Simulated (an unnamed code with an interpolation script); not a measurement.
# Density of states of In₂S₃: LDA and G₀W₀

In₂S₃, trigonal, space group R3̄c (No. 167), with a = 6.561 Å and c = 17.570 Å. LDA levels and G₀W₀ quasiparticle levels, both computed with an electronic-structure code and interpolated to a dense mesh through Wannier functions; each level is drawn as a Gaussian (σ = 0.28 eV), and only the bands next to the gap are shown, the empty ones as far up as the interpolation can be trusted.

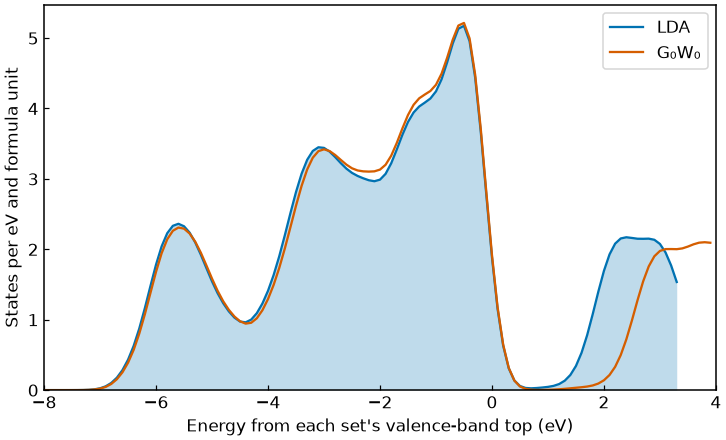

The quasiparticle correction widens the gap from 0.30 to 1.06 eV. The filled bands in the plot are 6.68 eV wide in LDA and 6.66 eV in G₀W₀. Spin–orbit coupling is left out; with In it would split and shift some states. With larger bases and denser meshes the G₀W₀ gap would still shift a little. It also depends on the LDA levels that it starts from.

Wall times in the study that this comes from, which may hold more runs than are used here (LDA, In2S3, 10 atoms, k-mesh 4×4×4, cutoff 420 eV), all on 1 × NVIDIA GB200 (shared by up to 2 runs) with 16 threads of Arm Neoverse V2, shared host:

| run | empty bands | screening cutoff | frequencies | wall time |
| --- | --- | --- | --- | --- |
| SCF and Wannier overlaps | – | – | – | 31 s |
| G0W0 | 1402 | 200 eV | contour deformation | 3.1 min |
